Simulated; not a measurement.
# C₃H₄BCl: a spread of methods and bases

How do the results and run time of C₃H₄BCl respond when the settings are drawn wide?

Program: an electronic-structure code, Gaussian basis. Level of theory: the settings change from run to run. These are calculated values, not measurements.

### 1 The molecule

An earlier PBE0-D4 in a triple-zeta def2 set relaxation fixed the geometry.

9 atoms, charge 0, spin multiplicity 1.

Atoms are counted from 1 here; the program's logs count them from 0.

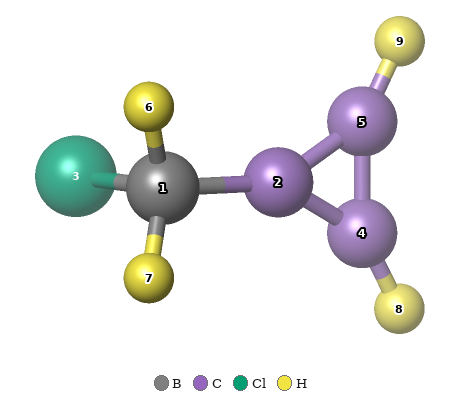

The structure; boron grey, carbon purple, chlorine teal, hydrogen yellow; atoms are numbered from 1 in the order of the file.

As a file:

```mol
C3H4BCl
  3D, bonds by distance, orders not assigned

  9  9  0  0  0  0  0  0  0  0999 V2000
    0.6746    0.4704   -1.1813 B   0  0
   -0.2159    0.0148    0.0412 C   0  0
    2.2770   -0.2172   -0.4098 Cl  0  0
   -0.9196   -0.9612    0.7292 C   0  0
   -0.7041    0.2113    1.3234 C   0  0
    0.7273    1.6685   -1.2733 H   0  0
    0.3949   -0.1298   -2.1854 H   0  0
   -1.3312   -1.9579    0.7568 H   0  0
   -0.8143    0.8547    2.1821 H   0  0
  1  2  8  0
  1  3  8  0
  1  6  8  0
  1  7  8  0
  2  4  8  0
  2  5  8  0
  4  5  8  0
  4  8  8  0
  5  9  8  0
M  END
```

### 2 wB97X/pcseg-2

in.yaml reads:

```yaml
crystal:
  periodic: [false, false, false]
  atoms:
    - {symbol: B, position_ang: [0.674592, 0.470355, -1.181333]}
    - {symbol: C, position_ang: [-0.215877, 0.014758, 0.041172]}
    - {symbol: Cl, position_ang: [2.276955, -0.217232, -0.409830]}
    - {symbol: C, position_ang: [-0.919592, -0.961154, 0.729230]}
    - {symbol: C, position_ang: [-0.704122, 0.211281, 1.323376]}
    - {symbol: H, position_ang: [0.727332, 1.668462, -1.273258]}
    - {symbol: H, position_ang: [0.394865, -0.129840, -2.185445]}
    - {symbol: H, position_ang: [-1.331208, -1.957851, 0.756780]}
    - {symbol: H, position_ang: [-0.814347, 0.854722, 2.182111]}
basis:
  gaussian: {orbitals: pcseg-2}
hamiltonian: {xc: {name: wB97X}}
output: {forces: true}
```

Started as:

```sh
> dft run in.yaml --threads 2 --pin off --events-out ev --progress --plain --max-ram 4352MiB
```

The program printed, cut to the lines that bear on the results:

```text
Functional definition: wB97X
  name "wB97X"
  cite "Chai & Head-Gordon, J. Chem. Phys. 128, 084106 (2008) doi:10.1063/1.2834918"
  cite "Becke, J. Chem. Phys. 107, 8554 (1997) doi:10.1063/1.475007"
[...]
  # The coefficients of nought are those of the uniform gas.
[...]
      + exact_x_lr(omega)
[...]
      + integral(e_c_pw_opposite_spin*poly(b97_u_opposite, 1, cos1, cos2, cos3, cos4))
1136 factors; their error is unknown
277 factors; integrals over basis functions are off by at most 2.3e-5 eV
[...]
mean field -16373.49288986 eV, -601.7147653504 hartree, gradient 2.6e-5 eV, S^2 0.000000; 0 other end points of the search recorded, 0 dependent functions left out
[...]
reference -16373.49284914 eV, -601.7147638539 hartree; 22, 22 occupied and 188, 188 virtual orbitals, 1136 factors
Total energy: -16373.49284914 eV, -601.7147638539 hartree
Atom 0 at     0.674592     0.470355    -1.181333 Å, force     0.174305     0.052619    -0.167281 eV/Å
Atom 1 at    -0.215877     0.014758     0.041172 Å, force    -0.486974    -0.156445     0.485586 eV/Å
Atom 2 at     2.276955    -0.217232    -0.409830 Å, force     0.134411    -0.001046    -0.046821 eV/Å
Atom 3 at    -0.919592    -0.961154     0.729230 Å, force     0.093903     0.157747    -0.054633 eV/Å
Atom 4 at    -0.704122     0.211281     1.323376 Å, force     0.052013    -0.070641    -0.170267 eV/Å
Atom 5 at     0.727332     1.668462    -1.273258 Å, force    -0.013874    -0.042000    -0.000682 eV/Å
Atom 6 at     0.394865    -0.129840    -2.185445 Å, force    -0.000972     0.027571     0.034641 eV/Å
Atom 7 at    -1.331208    -1.957851     0.756780 Å, force     0.035374     0.080355    -0.007682 eV/Å
Atom 8 at    -0.814347     0.854722     2.182111 Å, force     0.011812    -0.048159    -0.072862 eV/Å
Dipole moment:    -1.209107    -0.282958     0.998088 e Å
```

It took 14 s on 2 threads of Arm Neoverse V1, shared host; peak memory 0.57 GiB.

Largest force 0.705 eV/Å, dipole 7.65 D.

### 3 B97/aug-cc-pVTZ

Options: coordinates scaled by 1.25.

in.yaml reads:

```yaml
crystal:
  periodic: [false, false, false]
  atoms:
    - {symbol: B, position_ang: [0.843240, 0.587944, -1.476667]}
    - {symbol: C, position_ang: [-0.269846, 0.018447, 0.051464]}
    - {symbol: Cl, position_ang: [2.846194, -0.271540, -0.512288]}
    - {symbol: C, position_ang: [-1.149490, -1.201443, 0.911537]}
    - {symbol: C, position_ang: [-0.880152, 0.264102, 1.654220]}
    - {symbol: H, position_ang: [0.909165, 2.085578, -1.591573]}
    - {symbol: H, position_ang: [0.493581, -0.162300, -2.731807]}
    - {symbol: H, position_ang: [-1.664009, -2.447314, 0.945975]}
    - {symbol: H, position_ang: [-1.017933, 1.068402, 2.727639]}
basis:
  gaussian: {orbitals: aug-cc-pVTZ}
hamiltonian: {xc: {name: B97}}
```

The command is unchanged.

The program printed, cut to the lines that bear on the results:

```text
Functional definition: B97
  name "B97"
  cite "Becke, J. Chem. Phys. 107, 8554 (1997) doi:10.1063/1.475007"
[...]
      + integral(e_c_pw_opposite_spin*poly(b97_u_opposite, cos0, cos1, cos2))
1444 factors; their error is unknown
[...]
mean field -16363.04160085 eV, -601.3306875632 hartree, gradient 2.5e-5 eV, S^2 0.000000; 0 other end points of the search recorded, 0 dependent functions left out
reference -16363.04165065 eV, -601.3306893933 hartree; 22, 22 occupied and 304, 304 virtual orbitals, 1444 factors
Total energy: -16363.04165065 eV, -601.3306893933 hartree
```

Run time: 18 s. Hardware: 2 threads of Arm Neoverse V1, shared host; peak memory 0.77 GiB.

### 4 PBE0-DH/6-31G

Options: charge -1, multiplicity 2.

in.yaml reads:

```yaml
crystal:
  periodic: [false, false, false]
  atoms:
    - {symbol: B, position_ang: [0.674592, 0.470355, -1.181333]}
    - {symbol: C, position_ang: [-0.215877, 0.014758, 0.041172]}
    - {symbol: Cl, position_ang: [2.276955, -0.217232, -0.409830]}
    - {symbol: C, position_ang: [-0.919592, -0.961154, 0.729230]}
    - {symbol: C, position_ang: [-0.704122, 0.211281, 1.323376]}
    - {symbol: H, position_ang: [0.727332, 1.668462, -1.273258]}
    - {symbol: H, position_ang: [0.394865, -0.129840, -2.185445]}
    - {symbol: H, position_ang: [-1.331208, -1.957851, 0.756780]}
    - {symbol: H, position_ang: [-0.814347, 0.854722, 2.182111]}
basis:
  gaussian: {orbitals: 6-31G}
total_charge: -1
magnetization: {spin_polarized: true, initial_magnetization: 1}
hamiltonian: {xc: {name: PBE0-DH}}
output: {forces: true}
```

Same command.

The program printed, cut to the lines that bear on the results:

```text
Functional definition: PBE0-DH
  name "PBE0-DH"
  cite "Brémond & Adamo, J. Chem. Phys. 135, 024106 (2011) doi:10.1063/1.3604569"
  cite "Perdew, Burke & Ernzerhof, Phys. Rev. Lett. 77, 3865 (1996) doi:10.1103/PhysRevLett.77.3865"
[...]
775 factors; integrals over basis functions are off by at most 2.2e-4 eV
[...]
mean field -16357.63354387 eV, -601.1319451351 hartree, gradient 5.7e-6 eV, S^2 0.796446; 2 other end points of the search recorded, 0 dependent functions left out
9 core orbitals not correlated: weight in the atoms' cores, before any rotation towards them, 1.000 or more for the frozen orbitals, at most 0.000 for the correlated occupied ones
reference -16357.63355826 eV, -601.1319456639 hartree; 14, 13 occupied and 34, 35 virtual orbitals, 775 factors
second order -11.76298773 eV of doubles, -0.00000000 eV of singles
[...]
Total energy: -16359.10393173 eV, -601.1859808921 hartree
Atom 0 at     0.674592     0.470355    -1.181333 Å, force    -1.133314     0.011544     0.390038 eV/Å
Atom 1 at    -0.215877     0.014758     0.041172 Å, force    -0.841033     0.066796     0.179813 eV/Å
Atom 2 at     2.276955    -0.217232    -0.409830 Å, force     1.917307    -0.329799    -0.048389 eV/Å
Atom 3 at    -0.919592    -0.961154     0.729230 Å, force    -1.590671    -6.994998    -3.310248 eV/Å
Atom 4 at    -0.704122     0.211281     1.323376 Å, force     0.964562     6.896815     3.725547 eV/Å
Atom 5 at     0.727332     1.668462    -1.273258 Å, force     0.141301     0.138493    -0.205948 eV/Å
Atom 6 at     0.394865    -0.129840    -2.185445 Å, force     0.124086     0.045517    -0.253107 eV/Å
Atom 7 at    -1.331208    -1.957851     0.756780 Å, force     0.254256     0.329481    -0.113786 eV/Å
Atom 8 at    -0.814347     0.854722     2.182111 Å, force     0.163506    -0.163848    -0.363920 eV/Å
Dipole moment:    -0.220936    -0.124946     0.326841 e Å
```

Wall time 6.5 s (2 threads of Arm Neoverse V1, shared host).

Largest force 7.901 eV/Å, ⟨S²⟩ 0.796.

### 5 wB97X-V/def2-mTZVP

Options: unrestricted orbitals, atoms shaken by 0.03 Å.

in.yaml reads:

```yaml
crystal:
  periodic: [false, false, false]
  atoms:
    - {symbol: B, position_ang: [0.672925, 0.521592, -1.170882]}
    - {symbol: C, position_ang: [-0.188436, 0.065166, 0.091291]}
    - {symbol: Cl, position_ang: [2.272338, -0.221848, -0.369669]}
    - {symbol: C, position_ang: [-0.851713, -0.916072, 0.699572]}
    - {symbol: C, position_ang: [-0.677843, 0.206614, 1.343210]}
    - {symbol: H, position_ang: [0.718039, 1.650317, -1.258576]}
    - {symbol: H, position_ang: [0.374230, -0.126139, -2.171669]}
    - {symbol: H, position_ang: [-1.374587, -1.980031, 0.764289]}
    - {symbol: H, position_ang: [-0.819697, 0.861865, 2.225511]}
basis:
  gaussian: {orbitals: def2-mTZVP}
magnetization: {spin_polarized: true, initial_magnetization: 0}
hamiltonian: {xc: {name: wB97X-V}}
```

The command is unchanged.

The program printed, cut to the lines that bear on the results:

```text
Functional definition: wB97X-V
  name "wB97X-V"
  cite "Mardirossian & Head-Gordon, Phys. Chem. Chem. Phys. 16, 9904 (2014) doi:10.1039/C3CP54374A"
  cite "Becke, J. Chem. Phys. 107, 8554 (1997) doi:10.1063/1.475007"
  cite "Vydrov & Van Voorhis, J. Chem. Phys. 133, 244103 (2010) doi:10.1063/1.3521275"
[...]
      + integral(e_c_pw_opposite_spin*poly(b97_u_opposite, cos0, cos1)) + vv10(b, c)
1131 factors; their error is unknown
273 factors; integrals over basis functions are off by at most 6.5e-6 eV
[...]
mean field -16370.58090368 eV, -601.6077518321 hartree, gradient 5.5e-5 eV, S^2 0.000000; 0 other end points of the search recorded, 0 dependent functions left out
reference -16370.58090160 eV, -601.6077517554 hartree; 22, 22 occupied and 88, 88 virtual orbitals, 1131 factors
Total energy: -16370.58090160 eV, -601.6077517554 hartree
```

It took 11 s on 2 threads of Arm Neoverse V1, shared host.

⟨S²⟩ 0.000.

### 6 wB97/def2-SVP

Set apart from the defaults: high accuracy.

in.yaml reads:

```yaml
crystal:
  periodic: [false, false, false]
  atoms:
    - {symbol: B, position_ang: [0.674592, 0.470355, -1.181333]}
    - {symbol: C, position_ang: [-0.215877, 0.014758, 0.041172]}
    - {symbol: Cl, position_ang: [2.276955, -0.217232, -0.409830]}
    - {symbol: C, position_ang: [-0.919592, -0.961154, 0.729230]}
    - {symbol: C, position_ang: [-0.704122, 0.211281, 1.323376]}
    - {symbol: H, position_ang: [0.727332, 1.668462, -1.273258]}
    - {symbol: H, position_ang: [0.394865, -0.129840, -2.185445]}
    - {symbol: H, position_ang: [-1.331208, -1.957851, 0.756780]}
    - {symbol: H, position_ang: [-0.814347, 0.854722, 2.182111]}
basis:
  gaussian: {orbitals: def2-SVP}
hamiltonian: {xc: {name: wB97}}
accuracy: high
output: {forces: true}
```

Same command.

The program printed, cut to the lines that bear on the results:

```text
Functional definition: wB97
  name "wB97"
  cite "Chai & Head-Gordon, J. Chem. Phys. 128, 084106 (2008) doi:10.1063/1.2834918"
  cite "Becke, J. Chem. Phys. 107, 8554 (1997) doi:10.1063/1.475007"
[...]
  # The coefficients of nought are those of the uniform gas.
[...]
      + integral(e_c_pw_opposite_spin*poly(b97_u_opposite, 1, cos1, cos2, cos3, cos4))
2174 factors; integrals over basis functions are off by at most 4.0e-9 eV
547 factors; integrals over basis functions are off by at most 2.1e-9 eV
[...]
mean field -16365.13996489 eV, -601.4078010195 hartree, gradient 3.6e-8 eV, S^2 0.000000; 0 other end points of the search recorded, 0 dependent functions left out
[...]
reference -16365.13996400 eV, -601.4078009867 hartree; 22, 22 occupied and 72, 72 virtual orbitals, 2174 factors
Total energy: -16365.13996400 eV, -601.4078009867 hartree
Atom 0 at     0.674592     0.470355    -1.181333 Å, force     0.542429    -0.045471    -0.108220 eV/Å
Atom 1 at    -0.215877     0.014758     0.041172 Å, force    -0.295495     0.032591     0.043477 eV/Å
Atom 2 at     2.276955    -0.217232    -0.409830 Å, force     0.080454    -0.011575    -0.006391 eV/Å
Atom 3 at    -0.919592    -0.961154     0.729230 Å, force     0.005156    -0.172389    -0.093718 eV/Å
Atom 4 at    -0.704122     0.211281     1.323376 Å, force     0.067545     0.166754     0.078225 eV/Å
Atom 5 at     0.727332     1.668462    -1.273258 Å, force    -0.039576     0.347844    -0.009357 eV/Å
Atom 6 at     0.394865    -0.129840    -2.185445 Å, force    -0.135636    -0.172110    -0.273046 eV/Å
Atom 7 at    -1.331208    -1.957851     0.756780 Å, force    -0.179235    -0.436102     0.000429 eV/Å
Atom 8 at    -0.814347     0.854722     2.182111 Å, force    -0.045641     0.290457     0.368601 eV/Å
Dipole moment:    -1.169829    -0.304927     1.027091 e Å
```

Run time: 18 s. Hardware: 2 threads of Arm Neoverse V1, shared host; peak memory 0.48 GiB.

Largest force 0.555 eV/Å, dipole 7.62 D.

(Continued in part 2 of 2.)
